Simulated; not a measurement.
# Si: a line through an energy map

How does the energy of Si (I4/mmm, No. 139; 8 atoms in the cell) vary with shift of Si1 along [0 1 0], at shift of Si1 along [0 0 1] = −0.49 Å?

Program: an electronic-structure code. Level of theory: DFT PBEsol, scalar-relativistic, plane waves, PAW. These are calculated values, not measurements.

4 further runs of the same task are left out: 4 set aside as unsound or not needed. Runs told in other sessions of the task aren't counted.

### Step 1. The starting structure

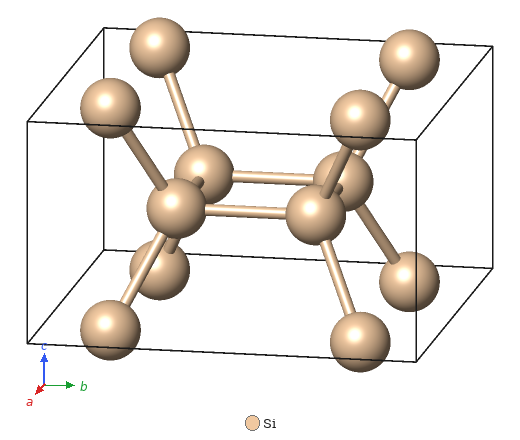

The starting structure, seen slightly off an axis (silicon light orange). Atoms on the faces are drawn again on the opposite ones. The cell drawn here is the conventional one.

Structure file:

```cif
data_structure
_symmetry_space_group_name_H-M 'I4/mmm'
_symmetry_Int_Tables_number 139
_cell_length_a 6.6444
_cell_length_b 6.6444
_cell_length_c 3.8374
_cell_angle_alpha 90.000
_cell_angle_beta 90.000
_cell_angle_gamma 90.000
_cell_volume 169.41
loop_
_atom_site_label
_atom_site_type_symbol
_atom_site_symmetry_multiplicity
_atom_site_Wyckoff_symbol
_atom_site_fract_x
_atom_site_fract_y
_atom_site_fract_z
_atom_site_occupancy
Si1 Si 8 h 0.67873 0.67873 0.50000 1
```

It goes back to an entry of the Materials Project, which need not be the stable form.

It is the result of an earlier relaxation at this level (volume 21.18 Å³/atom; gap on the mesh: 0.24 eV).

### Step 2. Plan of the line

Atoms count from 1 in the order of the input.

One atom moved over a plane, all else fixed.

- shift of Si1 along [0 1 0]: 5 values from −0.98 to 0.98 Å
- shift of Si1 along [0 0 1]: 5 values from −0.98 to 0.98 Å

Nothing else is relaxed (all other atoms fixed). Energies count from the relaxed crystal. Points are written as (first, second).

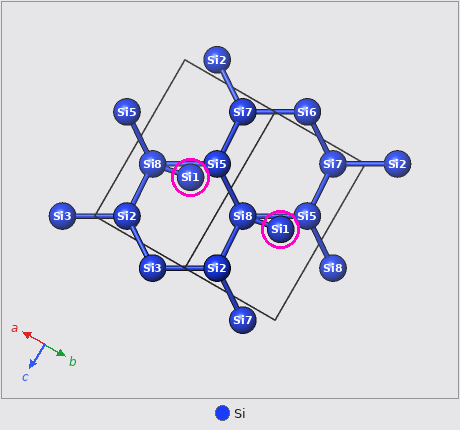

The geometry at (−0.98 Å, −0.49 Å). Rings mark the moved atoms.

### Step 3. Point (−0.98 Å, −0.49 Å)

input.yaml reads:

```yaml
crystal:
  lattice:
    - [-3.3221878745, -3.3221878745, 1.9186812122]
    - [-3.3221878745, 3.3221878745, -1.9186812122]
    - [3.3221878745, -3.3221878745, -5.7560436367]
  atoms:
    - { symbol: Si, position: [0.7900323023, 0.40073414, 0.5482273037] }
    - { symbol: Si, position: [0.6425391386, 0.9106347847, 0.9106347847] }
    - { symbol: Si, position: [0.3574608614, 0.0893652153, 0.0893652153] }
    - { symbol: Si, position: [0.3574608614, 0.5893652153, 0.5893652153] }
    - { symbol: Si, position: [0.0, 0.768095646, 0.4106347847] }
    - { symbol: Si, position: [0.0, 0.2680956461, 0.9106347847] }
    - { symbol: Si, position: [0.0, 0.731904354, 0.0893652153] }
    - { symbol: Si, position: [0.0, 0.231904354, 0.5893652153] }
basis:
  ecutwfc: 420
kpoints:
  mp_grid: { grid: [8, 8, 8] }
hamiltonian:
  xc: pbesol
  pseudopotentials: { kind: paw, paw: { folder: soft_1 } }
scf:
  occupations: { method: gaussian, width: 0.03 }
output:
  forces: true
  stress: true
  eigenvalues: true
```

Started as:

```sh
$ dft run input.yaml --threads 2 --pin off --max-ram 4096MiB --backend cpu --events-out ev --progress --plain --runs-dir out
```

Log:

```text
Warning: <dir> the record states the generating functional pbe (its physics header spells it `PBE`), which answers neither for hamiltonian.xc's functional nor for the pbesol family's — results may be inconsistent (PPs are generated against a specific XC)
Warning: RAYON_NUM_THREADS=2 ignored (pool sized by the plan → 2); use --threads N
Engine: dft, aarch64-unknown-linux-gnu
Pseudopotentials: kind: paw
Pseudopotential: Si, paw, valence charge 4, recommended cutoff 420 eV (normal), <dir>
Functional definition: PBEsol
  exchange = pbesol_x
  correlation = pbesol_c
Crystal: 8 atoms, lattice volume = 169.411 Å³
Basis set: ecut = 420 eV, 3301 PW (Γ), exchange–correlation on 72×72×100 points (8 copies of the dense FFT grid, shifted against one another)
Bands: 24, of which v1, the nominal top of the filled ones, is band 16 counted from 1 (15 counted from 0)
Symmetry: 1 space group operations
Space group: P1 (ITA 1), of the structure as read, at distance tolerance 5.5e-5 Å
k-points: 260 of 512 (time reversal used)
Non-local potential: Si, projectors of the file, l = 0: 2, l = 1: 2, l = 2: 1
PAW form: soft (Blöchl's): semilocal exchange-correlation on the pseudo side does not see the compensation charge
PAW frozen core: Si, regenerated for the run's functional, and the local potential with it (the file was generated under x = pbe(κ = 0.804, μ = 0.2195149727645171), c = pbe(β = 0.06672455060314922))
PAW one-centre angular grid: Si, 110 points (default); XC on 64 Gauss nodes
Initial density: superposition of atomic densities (chi_scale 0.1, normalization cell)
Initial wavefunctions: pseudopotential atomic-orbital guess
Functional: x = pbesol(κ = 0.804, μ = 0.12345679012345678), c = pbesol(β = 0.046)
SCF iter   1: F=—  HF=-4959.719015 eV  |F-HF|=—  |Δ(HF+E_count)|=         —  Δρ=5.97e-2  dr2=9.08e0  ethr=3.10e-3  ⟨swp⟩=10.1  Hψ=49094  notcnv=0
preconditioner: auto → Kerker (q_TF=auto, 2.067 Å⁻¹)  [metal: Δε(μ)=0.001 eV  Ē_g=7.752 eV  σ=0.030 eV  W_gap=0.01  n_scr=28 (ndim 8)  ℏωp=16.1 eV  f_vac=0.000  D(μ)=2.12/eV (n_scr^D=10)]
SCF iter   2: F=—  HF=-4957.693125 eV  |F-HF|=—  |Δ(HF+E_count)|=    2.03e0  Δρ=2.83e-2  dr2=1.83e0  ethr=3.10e-3  ⟨swp⟩=3.2  Hψ=15462  notcnv=0  defer=600
SCF iter   3: F=—  HF=-4957.170664 eV  |F-HF|=—  |Δ(HF+E_count)|=   5.22e-1  Δρ=6.34e-3  dr2=1.25e-1  ethr=3.10e-3  ⟨swp⟩=2.7  Hψ=11800  notcnv=0  defer=600
SCF iter   4: F=—  HF=-4957.147958 eV  |F-HF|=—  |Δ(HF+E_count)|=   2.27e-2  Δρ=1.65e-3  dr2=1.11e-2  ethr=3.91e-4  ⟨swp⟩=3.0  Hψ=10712  notcnv=0  defer=598
SCF iter   5: F=—  HF=-4957.150404 eV  |F-HF|=—  |Δ(HF+E_count)|=   2.45e-3  Δρ=5.53e-4  dr2=1.09e-3  ethr=3.46e-5  ⟨swp⟩=3.0  Hψ=10883  notcnv=0  defer=598
SCF iter   6: F=—  HF=-4957.151003 eV  |F-HF|=—  |Δ(HF+E_count)|=   5.99e-4  Δρ=1.31e-4  dr2=7.53e-5  ethr=3.41e-6  ⟨swp⟩=2.7  Hψ=9849  notcnv=0  defer=598
SCF iter   7: F=—  HF=-4957.151025 eV  |F-HF|=—  |Δ(HF+E_count)|=   2.17e-5  Δρ=4.62e-5  dr2=9.22e-6  ethr=2.35e-7  ⟨swp⟩=2.8  Hψ=10450  notcnv=0  defer=598
SCF iter   8: F=—  HF=-4957.151028 eV  |F-HF|=—  |Δ(HF+E_count)|=   3.43e-6  Δρ=1.07e-5  dr2=4.42e-7  ethr=2.88e-8  ⟨swp⟩=2.7  Hψ=9733  notcnv=0  defer=598
SCF iter   9: F=-4957.151028 eV  HF=-4957.151028 eV  |F-HF|=1.19e-8  |Δ(HF+E_count)|=   2.43e-7  Δρ=3.28e-6  dr2=4.44e-8  ethr=3.13e-10  ⟨swp⟩=15.3  Hψ=41380  notcnv=0
SCF 1 converged in 9 iterations: F = -4957.151028 eV  dr2 = 4.44e-8
SCF converged after 9 iterations
Free energy (F): -4957.151028 eV
Harris-Foulkes:  -4957.151028 eV  (|F-HF|=1.19e-8)
Internal energy: -4957.149926 eV  (E = F + TS)
E sigma→0 (E₀):  -4957.150477 eV
Entropy (-TS):   -0.001102 eV (-0.138 meV/atom)
Fermi energy:    5.717925 eV
--- Per-component energies (eV) ---
  E_band       = 13.166569
  E_kinetic    = 332.735184
  E_local      = -313.864282  (includes V_loc(G=0)·N_el)
  E_nonlocal   = 196.604519
  E_hartree    = 98.379719
  E_xc         = -450.691034
  E_vxc        = -385.742933  (∫ρ·V_xc dr)
  E_paw        = -3982.976011  (= ΣΔE_a)
  E_vpaw       = -13.325268  (= ΣTr[D̂ρ^β])
  E_aug_tail   = 0.000317  (compensation charges beyond the density's cutoff)
  E_ewald      = -837.590823
  E_core_change = 0.252486  (= ΣΔE_core)
  E_smearing   = -0.001102  (= −TS)
  E_closure    = 0.000000  (closes the sum)
  Σ components = -4957.151028   (vs F -4957.151028, Δ=0.00e0)
--- Forces (eV/Å), atoms counted from 1 ---
  atom   1  Si    -0.84160803    46.67990410   -15.33935611
  atom   2  Si     0.18313896    -0.01051952    -0.36364830
  atom   3  Si    -0.18169392    -0.32315829    -0.59575614
  atom   4  Si    -0.41116039    -0.88959304     0.60024924
  atom   5  Si     0.90505821    -0.70937440     0.18879383
  atom   6  Si     0.27215037    -0.56017908    -0.27866034
  atom   7  Si    -0.11535086     0.24503705     0.12133836
  atom   8  Si     0.18947176   -44.43209171    15.66705779
  max |Σ_I F_I| component: 2.51e-5 eV/Å
--- Stress (GPa, compression-positive) ---
       -2.538311      -1.879024       0.437558
       -1.879025      56.623429     -20.907663
        0.437558     -20.907663       5.997390
  P = ⅓ Tr σ = 20.0275 GPa (200.275 kbar)
--- Band table (eV; the first three rows and the last of 260) ---
  k-point 0: bands = ["-7.0289", "-4.9450", "-2.9427", "-2.3553", "-1.0458", "-0.5707", "-0.2428", "0.4872", "1.0786", "1.6555", "2.0653", "3.1769", "3.6094", "4.1799", "4.8281", "5.4993", "6.0333", "6.8323", "6.9602", "7.3403", "7.3913", "7.7810", "8.5675", "8.8312"]
  k-point 1: bands = ["-7.0058", "-5.0334", "-2.9404", "-2.2700", "-1.0517", "-0.5617", "-0.1583", "0.4920", "1.1185", "1.6786", "2.0877", "3.1089", "3.5209", "4.0369", "4.7175", "5.2033", "5.9989", "6.8005", "7.0080", "7.4243", "7.5563", "8.0567", "8.2729", "9.0353"]
  k-point 2: bands = ["-6.9447", "-5.2329", "-2.9540", "-2.0704", "-1.0544", "-0.4743", "-0.0375", "0.5475", "1.2301", "1.7344", "2.1295", "2.8132", "3.4636", "3.7095", "4.5167", "4.6316", "5.8921", "6.6751", "7.0285", "7.4719", "7.8265", "8.3276", "8.7242", "9.1264"]
  k-point 259: bands = ["-6.1269", "-4.3375", "-3.8015", "-3.4898", "-2.4787", "-1.9731", "-0.0548", "0.5135", "1.5677", "2.0007", "2.8261", "3.4220", "3.8636", "5.1773", "5.6167", "6.2150", "6.5118", "6.7857", "7.2689", "7.7983", "8.1674", "8.4442", "9.2104", "9.3368"]
```

It took 1.9 min on 2 threads of Arm Neoverse N1, shared host; peak memory 0.99 GiB.

Energy on the map's scale: 13.9 eV.

### Step 4. The run at (−0.49 Å, −0.49 Å)

input.yaml: that of step 3 with these lines changed.

```diff
@@ -6,3 +6,3 @@
   atoms:
-    - { symbol: Si, position: [0.7900323023, 0.40073414, 0.5482273037] }
+    - { symbol: Si, position: [0.7162857205, 0.4376074309, 0.5113540127] }
     - { symbol: Si, position: [0.6425391386, 0.9106347847, 0.9106347847] }
```

Started as:

```sh
$ dft run input.yaml --threads 2 --pin off --max-ram 4096MiB --backend cpu --events-out ev --progress --plain --runs-dir out
```

Log:

```text
Warning: <dir> the record states the generating functional pbe (its physics header spells it `PBE`), which answers neither for hamiltonian.xc's functional nor for the pbesol family's — results may be inconsistent (PPs are generated against a specific XC)
Warning: RAYON_NUM_THREADS=2 ignored (pool sized by the plan → 2); use --threads N
[... 6 set-up lines as earlier in the session ...]
Crystal: 8 atoms, lattice volume = 169.411 Å³
Basis set: ecut = 420 eV, 3301 PW (Γ), exchange–correlation on 72×72×100 points (8 copies of the dense FFT grid, shifted against one another)
Bands: 24, of which v1, the nominal top of the filled ones, is band 16 counted from 1 (15 counted from 0)
[... 2 set-up lines as earlier in the session ...]
k-points: 260 of 512 (time reversal used)
[... 7 set-up lines as earlier in the session ...]
SCF iter   1: F=—  HF=-4969.861297 eV  |F-HF|=—  |Δ(HF+E_count)|=         —  Δρ=4.64e-2  dr2=3.96e0  ethr=3.10e-3  ⟨swp⟩=9.4  Hψ=44180  notcnv=0
preconditioner: auto → Kerker (q_TF=auto, 2.067 Å⁻¹)  [metal: Δε(μ)=0.022 eV  Ē_g=7.791 eV  σ=0.030 eV  W_gap=0.39  n_scr=28 (ndim 8)  ℏωp=16.1 eV  f_vac=0.000  D(μ)=0.59/eV (n_scr^D=0)]
SCF iter   2: F=—  HF=-4969.062305 eV  |F-HF|=—  |Δ(HF+E_count)|=   7.99e-1  Δρ=2.71e-2  dr2=1.46e0  ethr=3.10e-3  ⟨swp⟩=2.4  Hψ=10634  notcnv=0  defer=629
SCF iter   3: F=—  HF=-4968.619884 eV  |F-HF|=—  |Δ(HF+E_count)|=   4.42e-1  Δρ=3.69e-3  dr2=4.00e-2  ethr=3.10e-3  ⟨swp⟩=3.3  Hψ=11508  notcnv=0  defer=629
SCF iter   4: F=—  HF=-4968.624961 eV  |F-HF|=—  |Δ(HF+E_count)|=   5.08e-3  Δρ=1.08e-3  dr2=5.63e-3  ethr=1.25e-4  ⟨swp⟩=2.8  Hψ=10611  notcnv=0  defer=671
SCF iter   5: F=—  HF=-4968.626506 eV  |F-HF|=—  |Δ(HF+E_count)|=   1.55e-3  Δρ=3.19e-4  dr2=3.60e-4  ethr=1.76e-5  ⟨swp⟩=2.7  Hψ=10170  notcnv=0  defer=671
SCF iter   6: F=—  HF=-4968.626774 eV  |F-HF|=—  |Δ(HF+E_count)|=   2.68e-4  Δρ=8.37e-5  dr2=3.14e-5  ethr=1.13e-6  ⟨swp⟩=2.4  Hψ=9559  notcnv=0  defer=671
SCF iter   7: F=—  HF=-4968.626768 eV  |F-HF|=—  |Δ(HF+E_count)|=   6.33e-6  Δρ=2.13e-5  dr2=1.83e-6  ethr=9.82e-8  ⟨swp⟩=2.6  Hψ=10534  notcnv=0  defer=671
SCF iter   8: F=—  HF=-4968.626769 eV  |F-HF|=—  |Δ(HF+E_count)|=   8.81e-7  Δρ=5.98e-6  dr2=1.30e-7  ethr=5.72e-9  ⟨swp⟩=2.6  Hψ=9875  notcnv=0  defer=671
SCF iter   9: F=-4968.626769 eV  HF=-4968.626769 eV  |F-HF|=1.99e-9  |Δ(HF+E_count)|=   9.84e-8  Δρ=1.58e-6  dr2=1.05e-8  ethr=3.13e-10  ⟨swp⟩=13.7  Hψ=36425  notcnv=0
SCF 1 converged in 9 iterations: F = -4968.626769 eV  dr2 = 1.05e-8
SCF converged after 9 iterations
Free energy (F): -4968.626769 eV
Harris-Foulkes:  -4968.626769 eV  (|F-HF|=1.99e-9)
Internal energy: -4968.626327 eV  (E = F + TS)
E sigma→0 (E₀):  -4968.626548 eV
Entropy (-TS):   -0.000442 eV (-0.055 meV/atom)
Fermi energy:    5.824257 eV
--- Per-component energies (eV) ---
  E_band       = 16.028420
  E_kinetic    = 325.545426
  E_local      = -272.863510  (includes V_loc(G=0)·N_el)
  E_nonlocal   = 185.725655
  E_hartree    = 86.086683
  E_xc         = -447.305902
  E_vxc        = -382.111961  (∫ρ·V_xc dr)
  E_paw        = -3981.763769  (= ΣΔE_a)
  E_vpaw       = -12.440732  (= ΣTr[D̂ρ^β])
  E_aug_tail   = 0.000303  (compensation charges beyond the density's cutoff)
  E_ewald      = -864.303698
  E_core_change = 0.252486  (= ΣΔE_core)
  E_smearing   = -0.000442  (= −TS)
  E_closure    = 0.000000  (closes the sum)
  Σ components = -4968.626769   (vs F -4968.626769, Δ=0.00e0)
--- Forces (eV/Å), atoms counted from 1 ---
  atom   1  Si    -0.87878488     8.16167564     0.66509814
  atom   2  Si     0.14472298     0.04741569    -0.32310067
  atom   3  Si    -0.29770327    -0.61060410    -1.07967460
  atom   4  Si     0.42419760     0.26227176    -0.76839474
  atom   5  Si     0.67889309    -0.21984943    -0.08940656
  atom   6  Si     0.05303852    -0.40765750    -0.08635552
  atom   7  Si     0.03552349     0.15210264     0.15867040
  atom   8  Si    -0.15988783    -7.38535336     1.52316559
  max |Σ_I F_I| component: 2.03e-6 eV/Å
--- Stress (GPa, compression-positive) ---
       -1.488736      -0.317628      -0.754707
       -0.317628      12.665307      -5.134281
       -0.754707      -5.134281       0.215830
  P = ⅓ Tr σ = 3.7975 GPa (37.975 kbar)
--- Band table (eV; the first three rows and the last of 260) ---
  k-point 0: bands = ["-6.5750", "-4.6477", "-2.5058", "-2.2992", "-1.1021", "-0.6501", "-0.1359", "0.3665", "1.0676", "1.8460", "2.0694", "3.2365", "4.0729", "4.2877", "5.0692", "5.1832", "6.2995", "6.8078", "7.1645", "7.3598", "7.6083", "7.9459", "8.5919", "8.9548"]
  k-point 1: bands = ["-6.5412", "-4.7686", "-2.4397", "-2.2734", "-1.1330", "-0.5345", "-0.0570", "0.3156", "1.1093", "1.8808", "2.0892", "3.2641", "3.8587", "4.1250", "4.8585", "4.9646", "6.2642", "6.7466", "7.2870", "7.4863", "7.7661", "8.2113", "8.3979", "9.0551"]
  k-point 2: bands = ["-6.4462", "-5.0399", "-2.4295", "-2.1303", "-1.0846", "-0.3127", "0.1407", "0.1944", "1.2322", "1.9600", "2.1441", "3.1516", "3.5423", "3.7873", "4.2404", "4.7267", "6.1838", "6.6417", "7.2855", "7.6275", "7.8009", "8.7454", "8.9003", "9.0814"]
  k-point 259: bands = ["-4.9663", "-4.3220", "-3.9032", "-3.5669", "-2.5815", "-1.9642", "0.0617", "0.6617", "1.5976", "2.4040", "2.9789", "3.2696", "3.7307", "5.3415", "5.6450", "5.9628", "6.5277", "6.8229", "7.7602", "8.0830", "8.6808", "8.8220", "9.3748", "9.7106"]
```

Run time: 1.7 min. Hardware: 2 threads of Arm Neoverse N1, shared host; peak memory 1 GiB.

That is 2.4 eV from the zero.

### Step 5. Grid point (0.00 Å, −0.49 Å)

input.yaml: that of step 4 with these lines changed.

```diff
@@ -6,3 +6,3 @@
   atoms:
-    - { symbol: Si, position: [0.7162857205, 0.4376074309, 0.5113540127] }
+    - { symbol: Si, position: [0.6425391386, 0.4744807218, 0.4744807218] }
     - { symbol: Si, position: [0.6425391386, 0.9106347847, 0.9106347847] }
```

Started as:

```sh
$ dft run input.yaml --threads 2 --pin off --max-ram 4096MiB --backend cpu --events-out ev --progress --plain --runs-dir out
```

Log:

```text
Warning: <dir> the record states the generating functional pbe (its physics header spells it `PBE`), which answers neither for hamiltonian.xc's functional nor for the pbesol family's — results may be inconsistent (PPs are generated against a specific XC)
Warning: RAYON_NUM_THREADS=2 ignored (pool sized by the plan → 2); use --threads N
[... 6 set-up lines as earlier in the session ...]
Crystal: 8 atoms, lattice volume = 169.411 Å³
Basis set: ecut = 420 eV, 3301 PW (Γ), exchange–correlation on 72×72×100 points (8 copies of the dense FFT grid, shifted against one another)
Bands: 24, of which v1, the nominal top of the filled ones, is band 16 counted from 1 (15 counted from 0)
[... 2 set-up lines as earlier in the session ...]
k-points: 260 of 512 (time reversal used)
[... 7 set-up lines as earlier in the session ...]
SCF iter   1: F=—  HF=-4970.467186 eV  |F-HF|=—  |Δ(HF+E_count)|=         —  Δρ=4.58e-2  dr2=3.61e0  ethr=3.10e-3  ⟨swp⟩=9.5  Hψ=44114  notcnv=0
preconditioner: auto → Resta (q_TF=auto, 2.067 Å⁻¹)  ε∞=5.3  [insulator: Δε(μ)=0.060 eV  Ē_g=7.799 eV  σ=0.030 eV  W_gap=0.84  n_scr=28 (ndim 8)  ℏωp=16.1 eV  f_vac=0.000  D(μ)=0.13/eV (n_scr^D=0)  ε∞_Penn≈5.3]
SCF iter   2: F=—  HF=-4969.671597 eV  |F-HF|=—  |Δ(HF+E_count)|=   7.96e-1  Δρ=2.52e-2  dr2=1.13e0  ethr=3.10e-3  ⟨swp⟩=3.3  Hψ=13898  notcnv=0  defer=653
preconditioner: auto → Kerker (q_TF=auto, 2.067 Å⁻¹)  [metal: Δε(μ)=0.020 eV  Ē_g=7.714 eV  σ=0.030 eV  W_gap=0.36  n_scr=28 (ndim 8)  ℏωp=16.1 eV  f_vac=0.000  D(μ)=0.32/eV (n_scr^D=0)]
SCF iter   3: F=—  HF=-4969.337682 eV  |F-HF|=—  |Δ(HF+E_count)|=   3.34e-1  Δρ=2.70e-3  dr2=2.40e-2  ethr=3.10e-3  ⟨swp⟩=2.9  Hψ=10773  notcnv=0  defer=653
SCF iter   4: F=—  HF=-4969.341992 eV  |F-HF|=—  |Δ(HF+E_count)|=   4.31e-3  Δρ=7.95e-4  dr2=2.26e-3  ethr=7.49e-5  ⟨swp⟩=2.9  Hψ=10213  notcnv=0  defer=666
SCF iter   5: F=—  HF=-4969.343362 eV  |F-HF|=—  |Δ(HF+E_count)|=   1.37e-3  Δρ=2.20e-4  dr2=1.28e-4  ethr=7.06e-6  ⟨swp⟩=2.9  Hψ=10438  notcnv=0  defer=666
SCF iter   6: F=—  HF=-4969.343482 eV  |F-HF|=—  |Δ(HF+E_count)|=   1.20e-4  Δρ=4.51e-5  dr2=9.39e-6  ethr=3.99e-7  ⟨swp⟩=2.2  Hψ=9726  notcnv=0  defer=666
SCF iter   7: F=—  HF=-4969.343467 eV  |F-HF|=—  |Δ(HF+E_count)|=   1.46e-5  Δρ=1.43e-5  dr2=9.44e-7  ethr=2.93e-8  ⟨swp⟩=2.8  Hψ=10722  notcnv=0  defer=666
SCF iter   8: F=-4969.343467 eV  HF=-4969.343467 eV  |F-HF|=2.79e-8  |Δ(HF+E_count)|=   3.50e-7  Δρ=3.50e-6  dr2=3.88e-8  ethr=3.13e-10  ⟨swp⟩=14.0  Hψ=40067  notcnv=0
SCF 1 converged in 8 iterations: F = -4969.343467 eV  dr2 = 3.88e-8
SCF converged after 8 iterations
Free energy (F): -4969.343467 eV
Harris-Foulkes:  -4969.343467 eV  (|F-HF|=2.79e-8)
Internal energy: -4969.343128 eV  (E = F + TS)
E sigma→0 (E₀):  -4969.343298 eV
Entropy (-TS):   -0.000339 eV (-0.042 meV/atom)
Fermi energy:    5.919514 eV
--- Per-component energies (eV) ---
  E_band       = 16.923282
  E_kinetic    = 324.522103
  E_local      = -261.195011  (includes V_loc(G=0)·N_el)
  E_nonlocal   = 185.079994
  E_hartree    = 81.317491
  E_xc         = -446.838046
  E_vxc        = -381.575440  (∫ρ·V_xc dr)
  E_paw        = -3981.841895  (= ΣΔE_a)
  E_vpaw       = -12.543464  (= ΣTr[D̂ρ^β])
  E_aug_tail   = 0.000302  (compensation charges beyond the density's cutoff)
  E_ewald      = -870.640550
  E_core_change = 0.252486  (= ΣΔE_core)
  E_smearing   = -0.000339  (= −TS)
  E_closure    = 0.000000  (closes the sum)
  Σ components = -4969.343467   (vs F -4969.343467, Δ=0.00e0)
--- Forces (eV/Å), atoms counted from 1 ---
  atom   1  Si    -3.27231011    -3.24096159     7.47546835
  atom   2  Si     0.00825664     0.00502141    -0.30515469
  atom   3  Si    -0.36338601    -0.35543295    -1.42719798
  atom   4  Si     3.31887780     3.31648216    -5.21143941
  atom   5  Si     0.36428759     0.24993460    -0.36648576
  atom   6  Si    -0.06911526    -0.24754991     0.08218468
  atom   7  Si     0.09049514     0.05230245     0.18450680
  atom   8  Si    -0.07709856     0.22020727    -0.43188359
  max |Σ_I F_I| component: 7.22e-6 eV/Å
--- Stress (GPa, compression-positive) ---
        1.783554       2.247876      -4.391239
        2.247876       1.787988      -4.464962
       -4.391239      -4.464962       4.309048
  P = ⅓ Tr σ = 2.6269 GPa (26.269 kbar)
--- Band table (eV; the first three rows and the last of 260) ---
  k-point 0: bands = ["-6.4234", "-4.5151", "-2.5942", "-2.1404", "-1.1920", "-0.7602", "0.1562", "0.1979", "1.2994", "1.9678", "2.0045", "3.5049", "4.1490", "4.3010", "4.8450", "5.2919", "6.1532", "6.9243", "7.1876", "7.2726", "7.7316", "8.0134", "8.5407", "8.8620"]
  k-point 1: bands = ["-6.3846", "-4.6556", "-2.5470", "-2.0567", "-1.2635", "-0.5922", "0.1182", "0.2562", "1.3211", "1.9954", "2.0263", "3.5495", "3.9063", "4.0893", "4.5826", "5.1901", "6.1770", "6.8722", "7.2989", "7.3808", "7.8552", "8.2728", "8.4514", "8.7984"]
  k-point 2: bands = ["-6.2721", "-4.9677", "-2.5178", "-1.8871", "-1.2228", "-0.2821", "0.0113", "0.4019", "1.4074", "2.0488", "2.0833", "3.3214", "3.5614", "3.7948", "4.0529", "4.9587", "6.2566", "6.6801", "7.3327", "7.4941", "7.8029", "8.6549", "8.9669", "9.0282"]
  k-point 259: bands = ["-4.7005", "-4.1072", "-3.9871", "-3.3993", "-2.7732", "-1.8648", "-0.0207", "0.6569", "1.4725", "2.4572", "2.9938", "3.2767", "4.0187", "5.2570", "5.7983", "5.8632", "6.3584", "6.7921", "7.7598", "8.2549", "8.7995", "8.9727", "9.2043", "9.5695"]
```

It took 98 s on 2 threads of Arm Neoverse N1, shared host; peak memory 1 GiB.

On the map this point reads 1.7 eV.

(Part 1 of 2 ends here.)
